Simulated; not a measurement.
# The AlP/GaP superlattice along [001]: levels across the interface, part 2 of 4

Aim: core levels and layer-resolved states across the AlP/GaP superlattice along [001].

DFT, PBE, plane-wave PAW, default files, scalar-relativistic.

So far: The structure; Relaxation.

**3. Bands by layer**

The main run: states along the in-plane path, weighed by the side they lie on, with the projected DOS and the planar potential.

input.yaml reads:

```yaml
crystal:
  lattice:
    - [3.8540855109, 0.0, 0.0]
    - [0.0, 3.8540855109, 0.0]
    - [0.0, 0.0, 22.2151901769]
  atoms:
    - { symbol: Al, position: [0.0, 0.0, -0.000168729] }
    - { symbol: P, position: [0.5, 0.0, 0.0623818188] }
    - { symbol: Al, position: [0.5, 0.5, 0.1249535394] }
    - { symbol: P, position: [0.0, 0.5, 0.187524078] }
    - { symbol: Al, position: [0.0, 0.0, 0.2500946167] }
    - { symbol: P, position: [0.5, 0.0, 0.3126663373] }
    - { symbol: Al, position: [0.5, 0.5, 0.3752168851] }
    - { symbol: P, position: [0.0, 0.5, 0.4375184372] }
    - { symbol: Ga, position: [0.0, 0.0, 0.5002204657] }
    - { symbol: P, position: [0.5, 0.0, 0.5626656024] }
    - { symbol: Ga, position: [0.5, 0.5, 0.6250853429] }
    - { symbol: P, position: [0.0, 0.5, 0.687524078] }
    - { symbol: Ga, position: [0.0, 0.0, 0.7499628132] }
    - { symbol: P, position: [0.5, 0.0, 0.8123825537] }
    - { symbol: Ga, position: [0.5, 0.5, 0.8748276904] }
    - { symbol: P, position: [0.0, 0.5, 0.9375297189] }
kpoints:
  mp_grid: { grid: [6, 6, 2] }
scf:
  occupations: { method: fermi_dirac, width: 0.02 }
  n_extra_bands: 17
hamiltonian:
  xc: pbe
  pseudopotentials: { kind: paw }
output:
  forces: true
  stress: true
  write_potential: true
  volumetric_format: []
  efg: { contact_densities: true }
  dos:
    projected: true
    de: 0.05
    e_range: [-30, 12]
    nscf_kmesh: { grid: [10, 10, 2] }
    method: { smearing: { sigma: 0.1, scheme: gaussian } }
  eigenstates:
    kpoints:
      - [0.5, 0.5, 0.0]
      - [0.46428571, 0.46428571, 0.0]
      - [0.42857143, 0.42857143, 0.0]
      - [0.39285714, 0.39285714, 0.0]
      - [0.35714286, 0.35714286, 0.0]
      - [0.32142857, 0.32142857, 0.0]
      # [... 26 more points ...]
      - [0.5, 0.4, 0.0]
      - [0.5, 0.45, 0.0]
    e_range: [-8.0, 6.0]
    unfold:
      supercell_matrix: [[1, 0, 0], [0, 1, 0], [0, 0, 1]]
      layers: { axis: 3, edges: [0.12752, 0.31002, 0.62753, 0.81002] }
```

On the command line:

```sh
dft run input.yaml --threads 8 --pin off --max-ram 12288MiB --backend cpu --events-out ev --progress --plain --runs-dir out
```

Numbers of over 12 decimals in the logs are rounded to 6 here.

Output:

```text
[...]
Crystal: 16 atoms, lattice volume = 329.984 Å³
Basis set: ecut = 420 eV, 6491 PW (Γ), exchange–correlation on 54×54×300 points (8 copies of the dense FFT grid, shifted against one another)
Bands: 69, of which v1, the nominal top of the filled ones, is band 52 counted from 1 (51 counted from 0)
Symmetry: 8 space group operations
[...]
k-points: 20 of 72
[...]
SCF iter   1: F=—  HF=-23335.947351 eV  |F-HF|=—  |Δ(HF+E_count)|=         —  Δρ=1.35e-3  dr2=1.03e-2  ethr=1.77e-3  ⟨swp⟩=8.8  Hψ=6662  notcnv=0  defer=26
[...]
SCF iter   7: F=-23335.938223 eV  HF=-23335.938223 eV  |F-HF|=8.05e-8  |Δ(HF+E_count)|=   4.28e-7  Δρ=4.17e-6  dr2=3.86e-8  ethr=9.62e-11  ⟨swp⟩=18.4  Hψ=11686  notcnv=0
SCF 1 converged in 7 iterations: F = -23335.938223 eV  dr2 = 3.86e-8
[...]
NSCF: frozen V_eff on 42 k-points
[...]
SCF converged after 7 iterations
Free energy (F): -23335.938223 eV
[...]
Internal energy: -23335.938223 eV  (E = F + TS)
E sigma→0 (E₀):  -23335.938223 eV
Fermi energy:    6.702224 eV
[...]
--- Forces (eV/Å), atoms counted from 1 ---
  atom   1  Al     0.00000000     0.00000000    -0.00038205
  atom   2  P     -0.00000000     0.00000000     0.00050667
  atom   3  Al     0.00000000     0.00000000    -0.00063053
  atom   4  P     -0.00000000     0.00000000     0.00000000
  atom   5  Al     0.00000000     0.00000000     0.00063053
  atom   6  P     -0.00000000     0.00000000    -0.00050667
  atom   7  Al    -0.00000000     0.00000000     0.00038205
  atom   8  P     -0.00000000     0.00000000    -0.00113642
  atom   9  Ga    -0.00000000     0.00000000     0.00102921
  atom  10  P      0.00000000     0.00000000    -0.00072989
  atom  11  Ga    -0.00000000     0.00000000     0.00059119
  atom  12  P      0.00000000     0.00000000     0.00000000
  atom  13  Ga     0.00000000     0.00000000    -0.00059119
  atom  14  P      0.00000000     0.00000000     0.00072989
  atom  15  Ga     0.00000000     0.00000000    -0.00102921
  atom  16  P     -0.00000000     0.00000000     0.00113642
  max |Σ_I F_I| component: 4.44e-27 eV/Å
--- Stress (GPa, compression-positive) ---
        1.496089       0.000000      -0.000000
        0.000000       1.496089       0.000000
       -0.000000       0.000000       0.014670
  P = ⅓ Tr σ = 1.0023 GPa (10.023 kbar)
--- PAW observables at the nuclei: V_zz in 10²¹ V/m², potentials from the cell's mean, atoms counted from 1 ---
  atom   1  Al V_zz =    +0.161210   η = 0.5881   by run symmetry: allowed
            electrostatic potential = -1227.645167 V   contact ρ = 10084.219771 e/Å³
  atom   2  P  V_zz =    +0.369690   η = 0.1715   by run symmetry: allowed
            electrostatic potential = -1494.043706 V   contact ρ = 16017.387212 e/Å³
  atom   3  Al V_zz =    -0.136347   η = 0.0259   by run symmetry: allowed
            electrostatic potential = -1227.581323 V   contact ρ = 10084.185832 e/Å³
  atom   4  P  V_zz =    +0.319569   η = 0.0000   by run symmetry: allowed
            electrostatic potential = -1494.041663 V   contact ρ = 16017.359132 e/Å³
  atom   5  Al V_zz =    -0.136347   η = 0.0259   by run symmetry: allowed
            electrostatic potential = -1227.581323 V   contact ρ = 10084.185832 e/Å³
  atom   6  P  V_zz =    +0.369690   η = 0.1715   by run symmetry: allowed
            electrostatic potential = -1494.043706 V   contact ρ = 16017.387212 e/Å³
  atom   7  Al V_zz =    +0.161210   η = 0.5881   by run symmetry: allowed
            electrostatic potential = -1227.645167 V   contact ρ = 10084.219771 e/Å³
  atom   8  P  V_zz =    -2.227481   η = 0.6290   by run symmetry: allowed
            electrostatic potential = -1493.776257 V   contact ρ = 16018.338080 e/Å³
  atom   9  Ga V_zz =    +0.359005   η = 0.4382   by run symmetry: allowed
            electrostatic potential = -4129.141784 V   contact ρ = 187414.636446 e/Å³
  atom  10  P  V_zz =    +0.322859   η = 0.1747   by run symmetry: allowed
            electrostatic potential = -1493.479161 V   contact ρ = 16019.401169 e/Å³
  atom  11  Ga V_zz =    -0.234385   η = 0.0971   by run symmetry: allowed
            electrostatic potential = -4129.162449 V   contact ρ = 187414.816390 e/Å³
  atom  12  P  V_zz =    +0.360002   η = 0.0000   by run symmetry: allowed
            electrostatic potential = -1493.480615 V   contact ρ = 16019.426472 e/Å³
  atom  13  Ga V_zz =    -0.234385   η = 0.0971   by run symmetry: allowed
            electrostatic potential = -4129.162449 V   contact ρ = 187414.816390 e/Å³
  atom  14  P  V_zz =    +0.322859   η = 0.1747   by run symmetry: allowed
            electrostatic potential = -1493.479161 V   contact ρ = 16019.401169 e/Å³
  atom  15  Ga V_zz =    +0.359005   η = 0.4382   by run symmetry: allowed
            electrostatic potential = -4129.141784 V   contact ρ = 187414.636446 e/Å³
  atom  16  P  V_zz =    -2.227481   η = 0.6290   by run symmetry: allowed
            electrostatic potential = -1493.776257 V   contact ρ = 16018.338080 e/Å³
--- Band table (eV; the first three rows and the last of 20) ---
  k-point 0: bands = [... 48 lower, 5.3985, 5.8347, 5.9776, 5.9776, 7.4647, 7.7999, 7.9260, 8.1655, ... 13 higher]
  k-point 1: bands = [... 48 lower, 5.6299, 5.6299, 5.9203, 5.9203, 7.4650, 7.8113, 7.9925, 8.0897, ... 13 higher]
  k-point 2: bands = [... 48 lower, 5.4201, 5.4781, 5.5235, 5.9054, 7.9653, 8.3136, 8.3774, 8.6240, ... 13 higher]
  k-point 19: bands = [... 48 lower, 3.3717, 3.3766, 3.3941, 3.4110, 7.5549, 7.6192, 7.9213, 7.9504, ... 13 higher]
```

Run time: 21 s. Hardware: 8 threads of AMD EPYC 9B14 (Zen 4), shared host; peak memory 1.9 GiB.

The column dr2 measures how far the density is from self-consistency, as an energy; F and HF (Harris–Foulkes) agree once it is small.

This step gave:

* gap on the k-mesh: 1.439 eV
* zero of energy: valence-band maximum
* share of occupied states in no projected shell: 0.0041 of the occupied states in the window

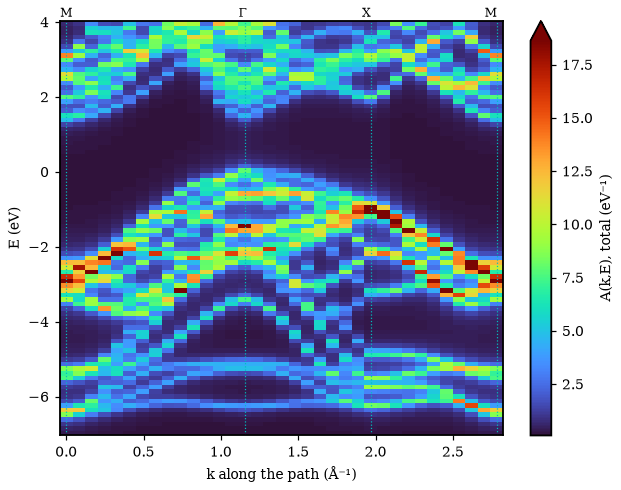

A(k,E), total over k along the path and E. Zero: valence-band maximum.

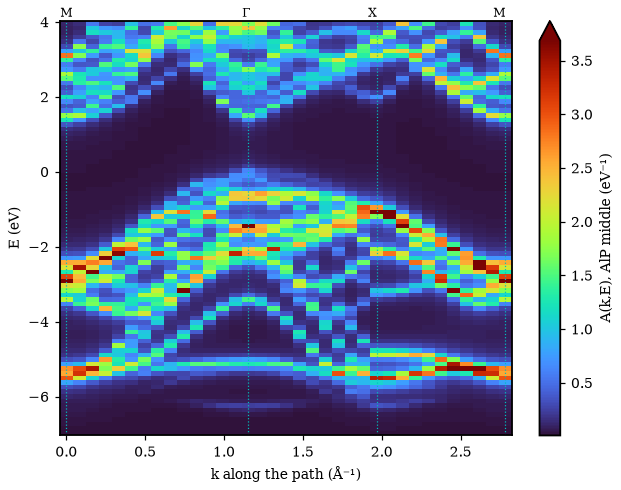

A(k,E), AlP middle over k along the path and E. Zero: valence-band maximum.

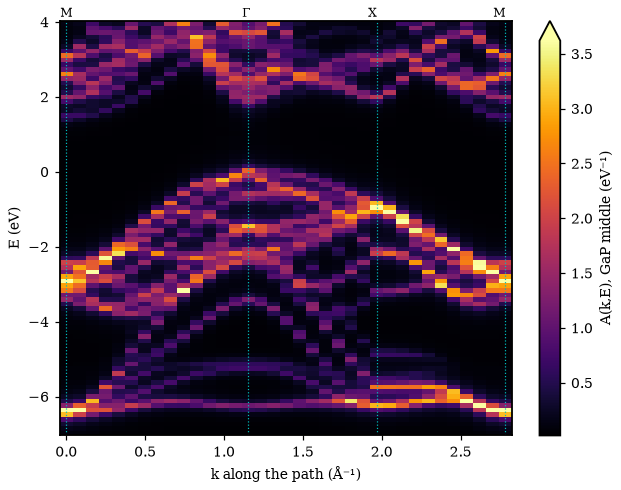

A(k,E), GaP middle over k along the path and E. Zero: valence-band maximum.

Peaks of A(k,E) at the labelled points: for each region the eleven nearest the zero at most, each over 6 % of that point's highest, less those above the energy where the solved bands run out; weight and spread sum the levels within three half widths or 0.3 eV, so near peaks share levels. Peaks of the spectral function, the first 40 of 85 rows:

```tsv
point	weight on	E (eV)	A (1/eV)	weight near the peak	rms spread of levels (eV)
M	total	-3.4	9.693	4	0.127
M	total	-3.14	12.64	12	0.195
M	total	-2.94	23.21	10	0.11
M	total	-2.86	22.89	10	0.11
M	total	-2.48	17.24	4	0.003
M	total	1.46	7.863	2	0.018
M	total	1.96	8.507	2	0
M	total	2.56	12.55	4	0.055
M	total	3.06	15.59	4	0.018
M	AlP middle	-5.3	2.977	1.448	0.09
M	AlP middle	-3.4	2.014	0.698	0.123
M	AlP middle	-2.94	3.867	1.664	0.105
M	AlP middle	-2.86	4.225	1.664	0.105
M	AlP middle	-2.48	3.516	0.824	0.003
M	AlP middle	1.46	2.199	0.565	0.018
M	AlP middle	1.96	1.315	0.301	0
M	AlP middle	2.56	2.138	0.643	0.05
M	AlP middle	3.08	3.043	0.774	0.016
M	GaP middle	-6.38	4.333	1.451	0.046
M	GaP middle	-3.4	1.523	0.776	0.123
M	GaP middle	-3.14	2.818	2.291	0.178
M	GaP middle	-2.96	4.661	2	0.112
M	GaP middle	-2.48	2.751	0.63	0.003
M	GaP middle	1.46	0.79	0.189	0.017
M	GaP middle	1.96	1.708	0.409	0
M	GaP middle	2.58	2.699	0.787	0.043
M	GaP middle	3.06	2.877	0.726	0.017
Γ	total	-2.36	9.94	6	0.111
Γ	total	-2.12	17.08	6	0.111
Γ	total	-1.5	23.99	6	0.009
Γ	total	-0.62	13.63	4	0.037
Γ	total	0	9.272	3	0.067
Γ	total	1.48	4.617	1	0
Γ	total	1.84	6.09	2	0.063
Γ	total	1.94	6.436	4	0.16
Γ	total	2.18	9.501	5	0.187
Γ	total	2.44	9.423	5	0.19
Γ	total	2.72	8.064	4	0.145
Γ	AlP middle	-2.36	1.382	1.122	0.097
Γ	AlP middle	-2.12	3.675	1.122	0.097
```

The DOS has structure finer than the step of the table below, so its rows give means over 2 eV, whole bins alone (the curve runs from -16.2 to 3.75 eV). Peaks (eV: height): total -14.3: 153; P 3p -5.2: 6.07, -2.0: 10.0, -1.5: 9.78, -1.0: 8.99; P 3s -14.4: 1.06, -9.7: 6.78, 3.2: 1.43; Ga 4p -2.4: 2.06, -2.0: 2.07, -1.6: 1.74, 2.8: 1.98; Al 3p -2.4: 2.05, -2.1: 2.06, 2.8: 1.95, 3.2: 2.08.

The DOS by E, zero at the valence-band maximum; means over each step; 7 of 8 lines; values in states/eV/cell:

```tsv
E (eV)	total	P 3p	P 3s	Ga 4p	Al 3p	Ga 4s	Al 3s
-14	20.0	0.0767	0.109	0.0235	0.00328	0.00530	9.2e-4
-12	1.16	0.0372	0.547	0.127	0.0852	0.214	0.129
-10	6.84	0.169	3.93	0.870	0.957	0.424	0.354
-8	0	0	9.9e-5	4.3e-5	2.7e-6	0	0
-6	4.94	2.40	0.244	0.264	0.218	1.12	0.644
-4	5.27	3.02	0.337	0.610	0.600	0.250	0.403
-2	11.6	7.91	0.174	1.60	1.50	0.154	0.173
0	2.15	1.70	0.0112	0.243	0.138	0.00949	0.00832
2	4.28	0.812	0.590	0.642	0.787	0.595	0.273
```

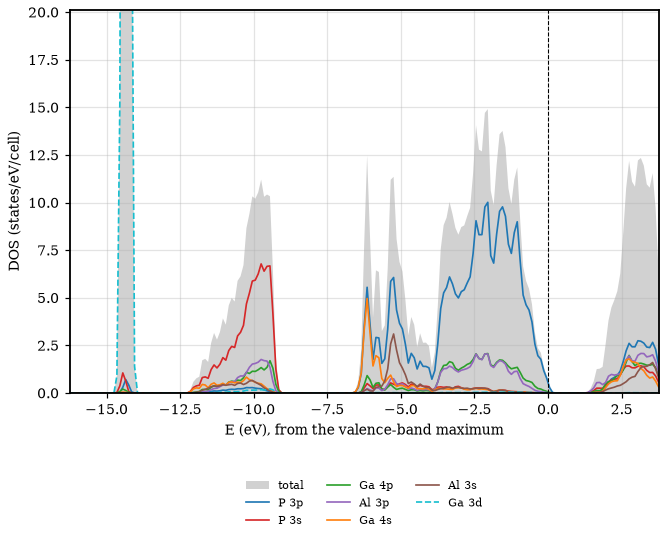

DOS against E. The peaks of deep states run off the scale.

Sums over each group's atoms; a table of it gives point samples, which can step over narrow peaks. Table of DOS of the group by E, zero at the valence-band maximum; 7 of 16 lines; values in states/eV:

```tsv
E (eV)	other atoms: P 3p	other atoms: P 3s	other atoms: Ga 4p	other atoms: Al 3p	AlP middle: P 3p	GaP middle: P 3p	other atoms: Ga 4s
-12.5	0	4.1e-5	2.1e-6	1.8e-6	0	0	3.2e-5
-10.0	0.202	4.39	0.878	1.11	0.0302	0.0390	0.444
-7.5	0	0	0	0	0	0	0
-5.0	2.61	0.374	0.195	0.350	0.725	0.195	0.273
-2.5	5.75	0.180	1.35	1.29	1.02	0.900	0.159
0.0	0.396	1.6e-4	0.0433	0.0148	0.0148	0.134	1.3e-4
2.5	1.13	0.824	0.874	0.976	0.127	0.223	0.892
```

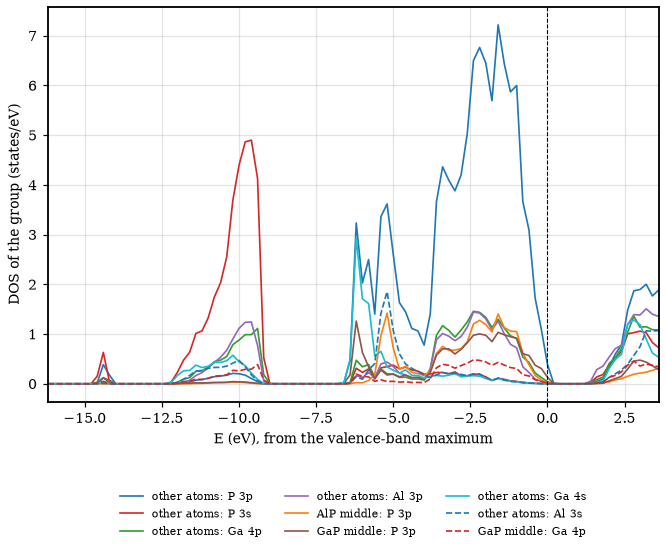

DOS of the group against E.

Simulated valence spectra by photon energy, shown to 13 eV, since a deeper line would dwarf them at some energies; the 100 % can be that line's tail at the edge; this run's widths, added to any smearing of the DOS itself: Gaussian 0.6 eV, Lorentzian 0.05 eV plus 0.03 an eV of depth. The intensity by binding energy, zero at the valence-band maximum; values in % of the maximum within 13 eV:

```tsv
binding energy (eV)	21.2 eV	60 eV	1486.7 eV	2984.3 eV	5950 eV
-1	0.750	1.10	0.681	0.419	0.313
0	11.0	11.1	3.89	2.21	1.36
1	77.6	76.2	25.4	15.1	9.71
2	99.9	99.7	36.4	24.0	17.4
3	70.1	71.8	31.0	23.0	19.0
4	26.9	33.2	18.8	16.3	15.6
5	40.7	56.0	34.1	31.3	31.2
6	31.5	44.6	40.7	44.9	53.6
7	2.93	5.86	5.67	5.29	5.73
8	1.37	5.05	5.30	4.32	4.01
9	6.95	25.9	29.1	27.9	27.2
10	23.1	87.7	97.9	98.0	98.3
11	9.73	44.1	50.5	48.6	49.0
12	-	22.5	25.8	18.6	16.5
```

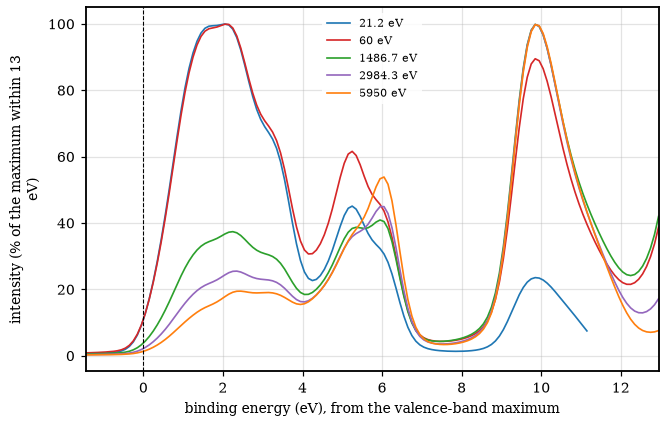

Intensity, plotted against binding energy.

Maxima picked by a test of local sharpness, so broad peaks and shoulders can be missing; peaks within 0.45 eV of a curve's cut are left out. Valence peaks, by row:

```tsv
photon energy (eV)	binding energy (eV)	height (% of the maximum within 13 eV)	main shell	its share (%)
21.2	9.873	23.59	P 3s	42.05
21.2	5.223	45.15	P 3p	77.39
21.2	2.073	100	P 3p	81.32
60	14.32	682.4	Ga 3d	99.32
60	9.873	89.62	P 3s	77.38
60	5.223	61.67	P 3p	58.18
60	2.073	100	P 3p	83.5
1487	14.32	736.5	Ga 3d	99.42
1487	9.873	100	P 3s	79.68
1487	5.973	40.97	Ga 4s	57.81
1487	2.223	37.43	P 3p	53.44
2984	14.32	275.7	Ga 3d	98.44
2984	9.873	100	P 3s	82.95
2984	6.023	45.18	Ga 4s	72.71
2984	2.323	25.55	P 3p	35.78
5950	14.32	96.06	Ga 3d	95.55
5950	9.873	100	P 3s	83.2
5950	6.023	54.05	Ga 4s	81.74
5950	2.423	19.5	Ga 4s	25.56
```

The planar mean, electrostatic potential oscillates, so the rows of the table below give means over windows of 1 Å about each position, cut where the curve ends. Its maxima inside the range that stand out by 2 % of the span (Å: eV): 2.8: -1.48, 5.6: -1.49, 8.3: -1.48, 10.7: -2.16, 11.6: -2.21, 13.3: -2.21, 14.4: -2.19, 16.1: -2.19, 17.2: -2.19, 19.0: -2.19, 20.0: -2.14. Its minima: 1.3: -5.85, 4.1: -5.88, 7.0: -5.88, 9.8: -5.80, 11.1: -2.42, 12.4: -5.79, 13.9: -2.43, 15.3: -5.82, 16.7: -2.43, 18.1: -5.82, 19.4: -2.42, 20.9: -5.82.

From the valence-band maximum. Planar mean, electrostatic potential against z; means over each step:

```tsv
z (Å)	planar mean, electrostatic potential (eV)
0	-1.66
1	-4.12
2	-3.21
3	-1.75
4	-4.76
5	-2.42
6	-2.10
7	-4.92
8	-1.90
9	-2.83
10	-4.41
11	-2.31
12	-3.70
13	-3.71
14	-2.33
15	-4.45
16	-2.98
17	-2.41
18	-4.86
19	-2.50
20	-2.69
21	-4.74
22	-1.92
```

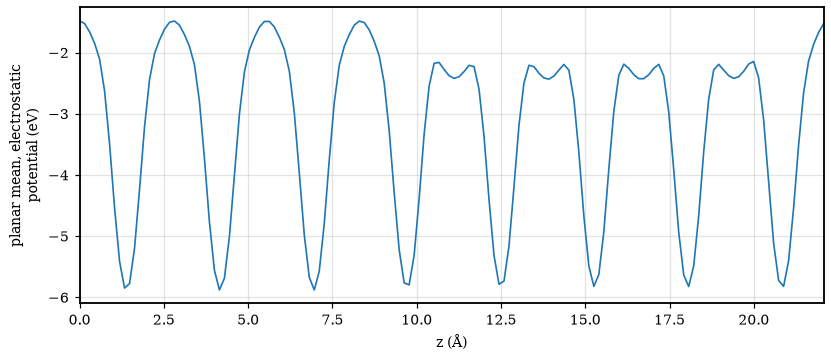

Planar mean, electrostatic potential against z.

The intensity has structure finer than the step of the table below, so its rows give means over 2 eV, whole bins alone (the curve runs from -16.2 to 1.45 eV). Peaks (eV: height): Al K-beta -9.8: 64.7, -2.2: 99.9; Al K-beta, E along x -9.8: 63.7, -2.1: 98.7; Al K-beta, E along y -9.8: 63.7, -2.1: 98.7; Al K-beta, E along z -9.8: 66.8, -2.2: 102; Al L2,3 -10.2: 28.3, -5.2: 99.2.

Shapes are the site's partial DOS without matrix elements, which overweights lines from ligand s bands. Intensity against emission energy less the core level's binding energy, zero at the valence-band maximum; means over each step; 7 of 15 lines; values in % of the unpolarised maximum:

```tsv
emission energy less the core level's binding energy (eV)	Al K-beta	Al K-beta, E along x	Al K-beta, E along y	Al K-beta, E along z	Al L2,3	P K-beta	P K-beta, E along x
-14	1.63	1.61	1.61	1.67	0.425	1.14	1.13
-12	10.5	10.3	10.3	10.9	8.25	1.28	1.27
-10	48.5	48.0	48.0	49.4	19.9	2.75	2.75
-8	7.85	7.87	7.87	7.81	1.28	3.35	3.31
-6	15.1	15.3	15.3	14.7	35.0	28.2	27.7
-4	41.7	41.4	41.4	42.4	28.2	44.8	44.6
-2	86.3	85.8	85.8	87.3	11.0	91.4	91.4
0	16.0	16.4	16.4	15.4	0.823	29.4	30.4
```

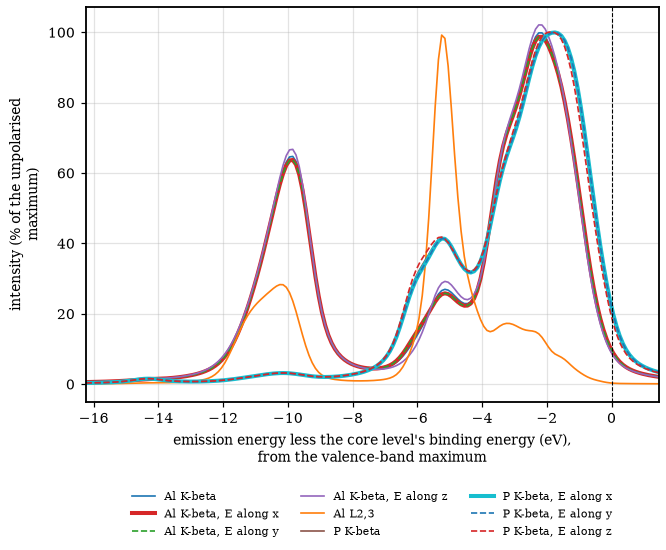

Intensity, plotted against emission energy less the core level's binding energy.

Window up to 3.8 eV. Shell moments, by row:

```tsv
element	shell	occupied states an atom	centre of occupied part (eV)	rms width of occupied part (eV)	centre up to the window's top (eV)	rms width up to the window's top (eV)
Al	3s	0.8556	-6.229	2.917	-3.268	4.978
Al	3p	1.75	-4.886	3.594	-2.526	4.678
P	3s	1.339	-9.369	2.37	-7.377	5.014
P	3p	3.831	-2.912	2.008	-2.295	2.63
Ga	4s	1.089	-6.851	2.768	-3.847	5.053
Ga	4p	1.871	-4.69	3.633	-2.828	4.556
Ga	3d	9.985	-14.26	0.7935	-14.25	0.8782
```

The spectra weight each projected shell by its atomic cross section (Dirac–Hartree–Slater) and angular factor, for linear light with the analyser at 0° from the polarisation. Broadening, on top of any smearing of the DOS itself: a Gaussian of 0.6 eV and a Lorentzian of 0.05 eV plus 0.03 times the binding energy (full widths), Fermi edge at 300 K. Curves are cut 10 eV under the photon energy, above any shell that the free atom's threshold puts out of reach, or at the lower edge of the window: 11.2 eV at 21.2 eV, 16.3 eV at 60 eV, 16.3 eV at 1486.7 eV, 16.3 eV at 2984.3 eV and 16.3 eV at 5950 eV. Dipole terms alone, which is rough above 3 keV; no background, satellites or final-state effects.

Share of each shell in the spectrum's area (%), by photon energy:

```tsv
shell	21.2 eV	60 eV	1486.7 eV	2984.3 eV	5950 eV
Al 3s	3.4	2.2	2.1	3.8	5.3
Al 3p	0.8	2.8	0.3	0.3	0.2
P 3s	5.0	11.3	14.2	27.3	40.5
P 3p	73.4	22.3	5.9	5.2	3.4
Ga 4s	0.2	1.6	4.5	11.3	22.4
Ga 4p	17.1	0.2	2.4	3.8	4.1
Ga 3d	0.0	59.7	70.5	48.4	24.2
```

Cross sections used, in Mb an electron:

```tsv
shell	21.2 eV	60 eV	1486.7 eV	2984.3 eV	5950 eV
Al 3s	0.15	0.11	3.5e-4	6.3e-5	1.0e-5
Al 3p	0.070	0.084	4.0e-5	3.8e-6	3.1e-7
P 3s	0.075	0.18	7.5e-4	1.4e-4	2.4e-5
P 3p	0.40	0.17	1.6e-4	1.6e-5	1.5e-6
Ga 4s	0.0091	0.060	5.8e-4	1.5e-4	3.3e-5
Ga 4p	0.35	0.013	2.1e-4	3.6e-5	5.0e-6
Ga 3d	-	0.76	0.0015	1.2e-4	7.6e-6
```

(Part 2 of 4 ends here.)

[Logs are printed without paths, hosts, clocks, repeated set-up lines and the standing remarks that a program may print on its own settings, such as how far it seeks lower states.]

[Hosts, paths, dates, database ids (printed as entryN), source tags and the programs' standing remarks are cut or masked in the printed files.]

[Maps of the electrostatic potential energy from the program leave out the sawtooth potential of an applied field or a dipole correction, so their vacuum need not be flat; work functions include it.]
